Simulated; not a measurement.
# ZnSe (F-43m): Se_Zn, q = +2

Aim: the structure, spin and electronic states of Se_Zn in ZnSe (F-43m) with charge +2. The model is a cell of 54 host atoms with 1 Zn taken out and 1 Se put in.

Program: an electronic-structure code. Level of theory: plane-wave PAW DFT, r2SCAN and PBEsol; relaxation and single points of a defect supercell at fixed charge in a uniform background. Results are calculated unless marked as measured.

## Step 1: The starting structure

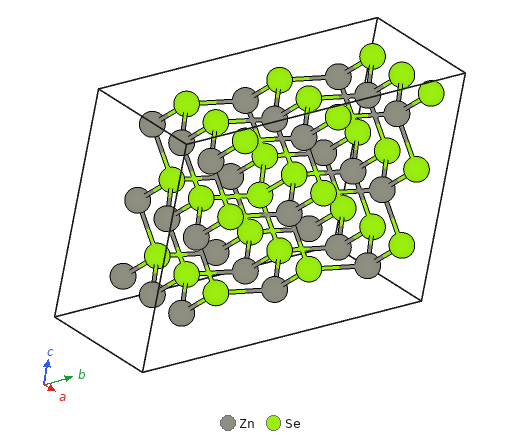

Start, viewed slightly off an axis; zinc grey, selenium green.

The cell holds 54 atoms: 26 Zn and 28 Se. Cell: a = 12.017 Å, b = 12.017 Å, c = 12.017 Å, α = 60.0°, β = 60.0°, γ = 60.0°. It derives from ZnSe (space group F-43m). Nearest the centre at fractional (0.333, 0.667, 0.667): Se35 at 0.00 Å, Se30 at 2.45 Å, Se34 at 2.45 Å, Se36 at 2.45 Å, Se18 at 2.45 Å, Zn53 at 4.01 Å, Zn51 at 4.01 Å, Zn47 at 4.01 Å. The cell carries charge +2.

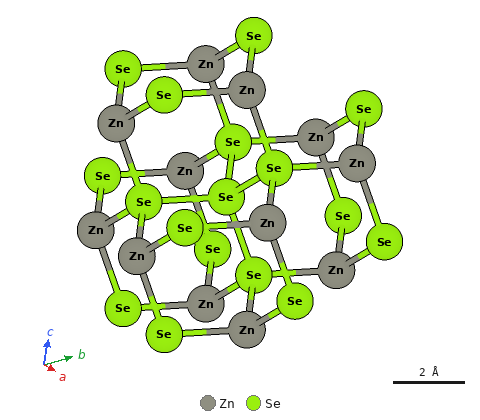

The atoms within 5 Å of the centre.

Coordinates:

```xyz
54
Lattice="0.0000 8.4973 8.4973 8.4973 0.0000 8.4973 8.4973 8.4973 0.0000" Properties=species:S:1:pos:R:3 pbc="T T T"
Zn    0.0000    0.0000    0.0000
Se    1.4162    1.4162    1.4162
Zn    2.8324    2.8324    0.0000
Se    4.2487    4.2487    1.4162
Zn    5.6649    5.6649    0.0000
Se    7.0811    7.0811    1.4162
Zn    2.8324    0.0000    2.8324
Se    4.2487    1.4162    4.2487
Zn    5.6649    2.8324    2.8324
Se    7.0811    4.2487    4.2487
Zn    8.4973    5.6649    2.8324
Se    9.9135    7.0811    4.2487
Zn    5.6649    0.0000    5.6649
Se    7.0811    1.4162    7.0811
Zn    8.4973    2.8324    5.6649
Se    9.9135    4.2487    7.0811
Zn   11.3298    5.6649    5.6649
Se   12.7460    7.0811    7.0811
Zn    0.0000    2.8324    2.8324
Se    1.4162    4.2487    4.2487
Zn    2.8324    5.6649    2.8324
Se    4.2487    7.0811    4.2487
Zn    5.6649    8.4973    2.8324
Se    7.0811    9.9135    4.2487
Zn    2.8324    2.8324    5.6649
Se    4.2487    4.2487    7.0811
Zn    5.6649    5.6649    5.6649
Se    7.0811    7.0811    7.0811
Zn    8.4973    8.4973    5.6649
Se    9.9135    9.9135    7.0811
Zn    5.6649    2.8324    8.4973
Se    7.0811    4.2487    9.9135
Zn    8.4973    5.6649    8.4973
Se    9.9135    7.0811    9.9135
Se   11.3298    8.4973    8.4973
Se   12.7460    9.9135    9.9135
Zn    0.0000    5.6649    5.6649
Se    1.4162    7.0811    7.0811
Zn    2.8324    8.4973    5.6649
Se    4.2487    9.9135    7.0811
Zn    5.6649   11.3298    5.6649
Se    7.0811   12.7460    7.0811
Zn    2.8324    5.6649    8.4973
Se    4.2487    7.0811    9.9135
Zn    5.6649    8.4973    8.4973
Se    7.0811    9.9135    9.9135
Zn    8.4973   11.3298    8.4973
Se    9.9135   12.7460    9.9135
Zn    5.6649    5.6649   11.3298
Se    7.0811    7.0811   12.7460
Zn    8.4973    8.4973   11.3298
Se    9.9135    9.9135   12.7460
Zn   11.3298   11.3298   11.3298
Se   12.7460   12.7460   12.7460
```

Screening for the image-charge correction: ε∞ = 7.48, ε0 = 10.54, computed on the host (DFPT, PBEsol, on the r2SCAN cell), and a cell off the functional's own equilibrium shifts the ionic part.

The cell's shortest repeat is 12.0 Å.

## Step 2: Relaxing the atoms, r2SCAN

Random displacements of about 0.05 Å break the site symmetry at the start, so that the relaxation can reach a distorted minimum if there is one. Forces are taken at one point at (¼, ¼, ¼). The cell holds 2 electrons fewer than the neutral one, with a uniform background that keeps it neutral on the whole.

Contents of qp2.relax/input.yaml:

```yaml
crystal:
  lattice:
    - [0.0, 2.8324425, 2.8324425]
    - [2.8324425, 0.0, 2.8324425]
    - [2.8324425, 2.8324425, 0.0]
  atoms:
    - { symbol: Zn, position: [0.0, 0.0, 0.0] }
    - { symbol: Se, position: [0.25, 0.25, 0.25] }
  supercell: [3, 3, 3]
  defects: [{ substitution: { at: 34, symbol: Se } }]
total_charge: 2
basis:
  ecutwfc: 500
  xc_grid: 2
hamiltonian:
  xc: r2scan
  pseudopotentials: { kind: paw, paw: { folder: soft_1 } }
kpoints:
  mp_grid: { grid: [1, 1, 1], shift: [0.25, 0.25, 0.25] }
scf:
  occupations: { method: fixed }
  max_iter: 80
output:
  forces: true
  charged_corrections: { epsilon: 7.48, static_epsilon: 10.54 }
relax:
  f_tol: 0.02
  max_steps: 80
  random_displacement: { amplitude: 0.05, seed: 5048 }
checkpoint:
  write: "../qp2.relax.run"
  compress: false
  write_wavefunctions: true
  write_every: 100000
```

Command:

```bash
> dft run input.yaml --threads 32 --pin off --max-ram 56524MiB --backend cuda --events-out ev --progress --plain --runs-dir out --max-vram 78GiB
```

What it wrote:

```text
Engine: dft, aarch64-unknown-linux-gnu
[...]
Pseudopotential: Zn, paw, valence charge 12, recommended cutoff 500 eV (meta_gga), soft_1/Zn.paw
Pseudopotential: Se, paw, valence charge 16, recommended cutoff 500 eV (meta_gga), soft_1/Se.paw
Functional definition: r2SCAN
[...]
Crystal: 54 atoms, lattice volume = 1227.092 Å³
Basis set: ecut = 500 eV, 30923 PW (Γ), exchange–correlation on 180×180×180 points (8 copies of the dense FFT grid, shifted against one another)
Bands: 455, of which v1, the nominal top of the filled ones, is band 379 counted from 1 (378 counted from 0)
[...]
k-points: 1
[...]
Functional: x = r2scan, c = r2scan; τ floored in thin density (d = 2e-4 eV/Å³)
[...]
SCF 1 converged in 10 iterations: F = -239907.280306 eV  dr2 = 6.42e-6
[...]
relax step   1: F+E_penalty+E_count = -239907.28030625 eV  Δ(F+E_penalty+E_count) = +0.000e0 eV  max|allowed force component| = 1.028e0 eV/Å  Δτ_max = 0.0000 Å  (10 SCF iters, dr2 threshold 1.00e-5 eV [...]
[...]
SCF iter   2: F=—  HF=-239908.373863 eV  |F-HF|=—  |Δ(HF+E_count)|=    1.29e0  Δρ=5.34e-3  dr2=1.60e-1  dr2_τ=4.73e-3  ethr=1.69e-4  ⟨swp⟩=3.0  Hψ=627  notcnv=0  defer=74
[...]
SCF iter   7: F=-239908.391609 eV  HF=-239908.391609 eV  |F-HF|=3.75e-7  |Δ(HF+E_count)|=   4.39e-5  Δρ=5.04e-5  dr2=2.64e-5  dr2_τ=4.39e-7  ethr=8.71e-9  ⟨swp⟩=2.0  Hψ=1600  notcnv=0
SCF 2 converged in 7 iterations: F = -239908.391609 eV  dr2 = 2.64e-5
[...]
relax step   7: F+E_penalty+E_count = -239908.53009062 eV  Δ(F+E_penalty+E_count) = -2.161e-3 eV  max|allowed force component| = 1.265e-2 eV/Å  Δτ_max = 0.0213 Å  (8 SCF iters, accepted)
[...]
SCF 8 converged in 2 iterations: F = -239908.530091 eV  dr2 = 1.84e-8
[...]
SCF converged after 2 iterations
[...]
--- Relaxed structure (7 steps of the walk, 5 accepted, 0 SCFs on fresh bases) ---
[...]
```

Wall time 8.2 s (1 × NVIDIA GB200 with 32 threads of Arm Neoverse V2, shared host); peak memory 2.1 GiB; 24 s of CPU time.

The steps of the relaxation:

| step | energy less that of the first step (eV) | largest force component (eV/Å) |
| --- | --- | --- |
| 1 | 0.0000 | 1.0276 |
| 2 | -1.1113 | 0.3227 |
| 3 | -1.2230 | 0.2541 |
| 4 | -1.1936 | 0.6347 |
| 5 | -1.2476 | 0.0352 |
| 6 | -1.2414 | 0.0868 |
| 7 | -1.2498 | 0.0127 |

Relaxation steps 4, 6 were tried and not accepted.

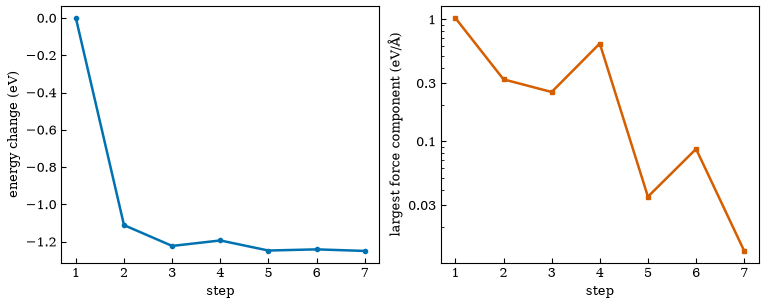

Energy and largest force along the relaxation.

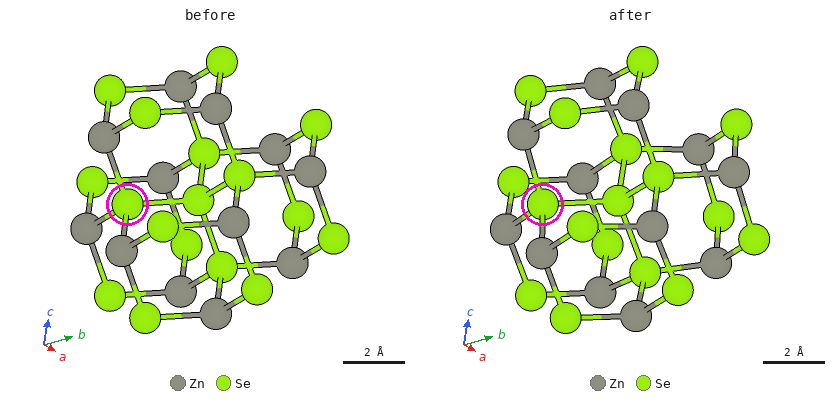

Before and after: the atoms that start within 5 Å of the centre. Se30, which moves most, is ringed if it is among them.

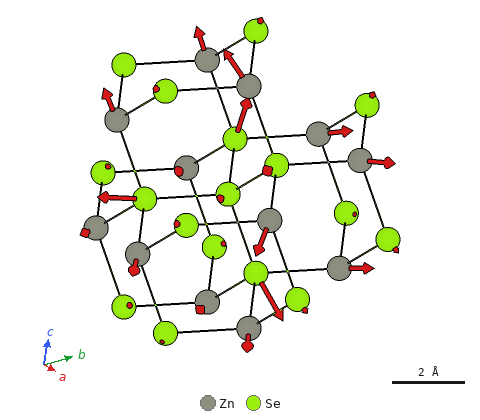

Displacements in the relaxation from the typed sites near the centre, exaggerated, the mean shift taken out; the longest in the cell stands for 0.21 Å.

The atoms that moved most (Å, from the sites as typed, ahead of the random displacement, the mean shift of all atoms taken out):

| atom | dx | dy | dz | length |
| --- | --- | --- | --- | --- |
| Se30 | -0.093 | 0.164 | -0.094 | 0.210 |
| Se18 | 0.162 | -0.094 | -0.092 | 0.208 |
| Se34 | -0.094 | -0.095 | 0.160 | 0.208 |
| Zn31 | 0.061 | 0.061 | -0.136 | 0.161 |
| Zn53 | -0.135 | 0.061 | 0.061 | 0.160 |
| Zn23 | 0.061 | -0.134 | 0.061 | 0.159 |
| Zn25 | 0.066 | 0.076 | -0.072 | 0.123 |
| Zn5 | 0.075 | -0.072 | 0.066 | 0.123 |

The largest force component ends at 0.0127 eV/Å, within the tolerance of 0.02 eV/Å. The energy fell by 1.25 eV, counted from the randomly displaced start.

Neighbours of Se35 at the end:

| atom | distance (Å) |
| --- | --- |
| Se36 | 2.420 |
| Se18 | 2.641 |
| Se34 | 2.642 |
| Se30 | 2.644 |
| Zn29 | 4.026 |
| Zn17 | 4.027 |
| Zn33 | 4.030 |
| Zn5 | 4.110 |
| Zn51 | 4.110 |
| Zn21 | 4.110 |
| Zn13 | 4.110 |
| Zn25 | 4.111 |
| Zn47 | 4.112 |
| Zn23 | 4.127 |
| Zn31 | 4.128 |
| Zn53 | 4.128 |

## Step 3: Levels and charges at this geometry

Defect states can disperse in a cell of this size, so the energy is taken again at a 2×2×2 shifted mesh, on the relaxed structure. This run also reports how far each state near the gap is spread.

The sampling is now a 2×2×2 shifted mesh.

Contents of qp2.point/input.yaml:

```yaml
crystal:
  checkpoint: "../qp2.relax.run"
  host: checkpoint
total_charge: 2
basis:
  ecutwfc: 500
  xc_grid: 2
hamiltonian:
  xc: r2scan
  pseudopotentials: { kind: paw, paw: { folder: soft_1 } }
kpoints:
  mp_grid: { grid: [2, 2, 2], shift: [0.5, 0.5, 0.5] }
scf:
  occupations: { method: fermi_dirac, width: 0.01 }
  max_iter: 80
output:
  forces: true
  eigenvalues: true
  charged_corrections:
    epsilon: 7.48
    static_epsilon: 10.54
    defect_position: [0.333333, 0.666667, 0.666667]
  eigenstates: { localisation: true }
  populations: true
checkpoint:
  read: "../qp2.relax.run"
  write: "../qp2.point.run"
  compress: false
  write_wavefunctions: false
  write_every: 100000
```

What it wrote:

```text
crystal.checkpoint: the structure is that of <dir>, a `relax` run, at its step 7: its result, under r2scan at a charge of 2 e; 54 atoms read, 0 with a starting moment; crystal.structure_sha256 for thi [...]
[...]
Crystal: 54 atoms, lattice volume = 1227.092 Å³
Basis set: ecut = 500 eV, 30923 PW (Γ), exchange–correlation on 180×180×180 points (8 copies of the dense FFT grid, shifted against one another)
Bands: 455, of which v1, the nominal top of the filled ones, is band 379 counted from 1 (378 counted from 0)
[...]
SCF iter   2: F=—  HF=-239911.337044 eV  |F-HF|=—  |Δ(HF+E_count)|=   9.50e-3  Δρ=1.18e-3  dr2=2.26e-2  dr2_τ=1.59e-4  ethr=9.56e-6  ⟨swp⟩=2.2  Hψ=2350  notcnv=0
[...]
SCF iter   7: F=—  HF=-239911.334375 eV  |F-HF|=—  |Δ(HF+E_count)|=   5.01e-6  Δρ=9.36e-6  dr2=1.06e-6  dr2_τ=2.30e-8  ethr=1.26e-9  ⟨swp⟩=2.0  Hψ=3336  notcnv=0
SCF iter   8: F=—  HF=-239911.334375 eV  |F-HF|=—  |Δ(HF+E_count)|=   2.12e-8  Δρ=3.28e-6  dr2=2.06e-7  dr2_τ=8.07e-9  ethr=1.39e-10  ⟨swp⟩=2.0  Hψ=3336  notcnv=0
[...]
SCF 1 converged in 9 iterations: F = -239911.334375 eV  dr2 = 2.67e-8
[...]
SCF converged after 9 iterations
[...]
--- Löwdin populations: 54 sites ---
[...]
spilling = 0.006242 (of n_electrons = 758.000000)
[...]
```

Run time: 5.1 s. Hardware: 1 × NVIDIA GB200 with 32 threads; peak memory 2.8 GiB.

Under r2SCAN at a 2×2×2 shifted mesh the largest force component on this structure is 0.24 eV/Å, so it isn't at rest in these settings.

States next to the filling edge at the first k-point, on the run's own zero (eigenstates.tsv). The participation number counts the atoms that a state is spread over, of 54; bands count from 0.

| spin | band | energy (eV) | occupation | participation | largest share on | share |
| --- | --- | --- | --- | --- | --- | --- |
| both | 373 | 5.646 | 2.00 | 36.2 | Se48 | 0.04 |
| both | 374 | 5.695 | 2.00 | 40.6 | Se30 | 0.05 |
| both | 375 | 5.804 | 2.00 | 40.1 | Se12 | 0.04 |
| both | 376 | 5.804 | 2.00 | 40.0 | Se16 | 0.04 |
| both | 377 | 6.239 | 2.00 | 36.9 | Se2 | 0.05 |
| both | 378 | 6.239 | 2.00 | 36.9 | Se44 | 0.05 |
| both | 379 | 7.354 | 0.00 | 5.2 | Se35 | 0.33 |
| both | 380 | 7.358 | 0.00 | 5.1 | Se35 | 0.33 |
| both | 381 | 7.715 | 0.00 | 4.1 | Se35 | 0.37 |
| both | 382 | 8.842 | 0.00 | 51.6 | Zn1 | 0.02 |
| both | 383 | 9.535 | 0.00 | 42.4 | Zn31 | 0.04 |

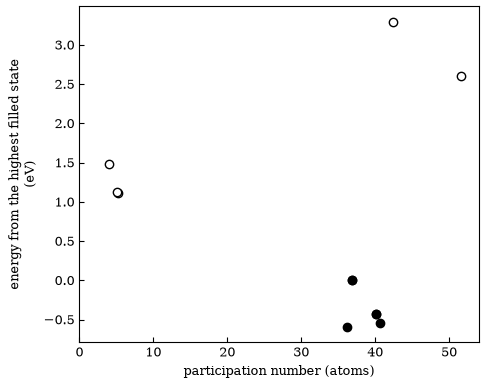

States next to the filling edge at the first k-point: energy against spread. Filled marks are occupied, open marks empty.

Under r2SCAN at the first k-point of a 2×2×2 shifted mesh, the highest filled state is spread over 37 of 54 atoms, and the lowest empty one, 1.11 eV above it, is spread over 5 of 54 atoms.

## Step 4: Single point, PBEsol

PBEsol on the same structure is run to see how far the result rests on the functional, though not on the errors that semilocal functionals share.

Contents of qp2.pbesol/input.yaml:

```yaml
crystal:
  checkpoint: "../qp2.relax.run"
  host: checkpoint
total_charge: 2
basis:
  ecutwfc: 420
  xc_grid: 2
hamiltonian:
  xc: pbesol
  pseudopotentials: { kind: paw, paw: { folder: soft_1 }, xc_functional: pbe }
kpoints:
  mp_grid: { grid: [2, 2, 2], shift: [0.5, 0.5, 0.5] }
scf:
  occupations: { method: fermi_dirac, width: 0.01 }
  max_iter: 80
output:
  forces: true
  eigenvalues: true
  charged_corrections:
    epsilon: 7.48
    static_epsilon: 10.54
    defect_position: [0.333333, 0.666667, 0.666667]
checkpoint:
  write: "../qp2.pbesol.run"
  compress: false
  write_wavefunctions: false
  write_every: 100000
```

What it wrote:

```text
[...]
Crystal: 54 atoms, lattice volume = 1227.092 Å³
Basis set: ecut = 420 eV, 23973 PW (Γ), exchange–correlation on 162×162×162 points (8 copies of the dense FFT grid, shifted against one another)
Bands: 455, of which v1, the nominal top of the filled ones, is band 379 counted from 1 (378 counted from 0)
[...]
SCF iter   2: F=—  HF=-237231.020987 eV  |F-HF|=—  |Δ(HF+E_count)|=    1.59e1  Δρ=1.65e-2  dr2=5.62e0  ethr=3.10e-3  ⟨swp⟩=3.5  Hψ=3665  notcnv=0  defer=278
[...]
automatic band count: iteration 3 solves 440 bands in place of 455: the levels show a gap, and the empty bands left out lie too high to hold charge; the band table lists the bands solved (type scf.n_e [...]
[...]
SCF iter   8: F=—  HF=-237228.584917 eV  |F-HF|=—  |Δ(HF+E_count)|=   1.32e-3  Δρ=3.22e-4  dr2=7.60e-4  ethr=2.16e-7  ⟨swp⟩=2.0  Hψ=3061  notcnv=0  defer=219
[...]
SCF iter  12: F=—  HF=-237228.587031 eV  |F-HF|=—  |Δ(HF+E_count)|=   7.77e-7  Δρ=1.34e-5  dr2=1.18e-6  ethr=2.94e-10  ⟨swp⟩=2.0  Hψ=3037  notcnv=0  defer=219
[...]
SCF 1 converged in 14 iterations: F = -237228.587031 eV  dr2 = 1.73e-8
[...]
SCF converged after 14 iterations
[...]
```

It took 3 s on 1 × NVIDIA GB200 with 32 threads; peak memory 1.4 GiB.

Under PBEsol at a 2×2×2 shifted mesh the largest force component on this structure is 0.30 eV/Å, so it isn't at rest in these settings. Filled and empty levels lie 0.81 eV apart.

From the caveats of place-levels on the r2SCAN run of this state at a 2×2×2 shifted mesh, each cut to its opening words:

- charge +2: its alignment with the host at atomic sites is doubtful: the mean over the far sites moves by -0.1053 eV from their farther parts to their nearer, more than [...]
- charge +2: its sublattices stand up to 0.0089 Å off the host's, which by the two runs' forces adds about +0.02 eV to its energy against the host's, and moves the band [...]

## Step 5: Summary of results

| Quantity | Value |
| --- | --- |
| charge | +2 |
| total moment | none, the run has no spin polarisation |
| energy gained in the first finished relaxation of this state as set up | 1.25 eV, from the randomly displaced start |
| largest displacement from the ideal sites (r2SCAN) | 0.21 Å |
| neighbours of Se35 (r2SCAN) | Se 2.42, Se 2.64, Se 2.64, Se 2.64, Zn 4.03, Zn 4.03, Zn 4.03 Å |
| move of Se35 off its site | 0.04 Å |
| highest filled state at the first k-point | spread over 37 of 54 atoms |
| lowest empty state at the first k-point | 1.11 eV above it, spread over 5 of 54 atoms |

In words: At charge +2 the cell relaxes by 1.25 eV from its start (a figure that depends in part on that start) in its first finished relaxation; after the last one (r2SCAN) atoms stand up to 0.21 Å from the ideal sites; at the first k-point the highest filled state is spread over 37 of 54 atoms and the lowest empty one lies 1.11 eV above it. place-levels (r2SCAN) holds charge +2 at 0 μB, and puts (+2/+1) at -0.12 eV above the valence top, with a gap of 1.86 eV. The energy fell by 1.250 eV from the randomly displaced start; against the sites as typed, Se30 ends farthest off, by 0.21 Å, once the mean shift is taken out. Under r2SCAN at a 2×2×2 shifted mesh the largest force component on this structure is 0.24 eV/Å, so it isn't at rest in these settings. Against a neutral run at the same places, place-levels reads the difference in charge as narrow (0.82 Å where it is widest against the cell, wide from 1.70 Å); the carrier so read can be that of either run. What this leaves open: r2SCAN makes the gap too small and tends to spread out bound carriers; force components of up to 0.24 eV/Å remain in a run at the final settings.

[Logs are printed without paths, hosts, clocks, repeated set-up lines and the standing remarks that a program may print on its own settings, such as how far it seeks lower states.]

[Hosts, paths, dates, database ids (printed as entryN), source tags and the programs' standing remarks are cut or masked in the printed files.]

[A defect's name tells the site on which it was built; relaxed atoms can leave that site.]

[For some hosts the program warned that the k-mesh of the response run may be too coarse for force constants and the static dielectric constant; such warnings are not shown here.]
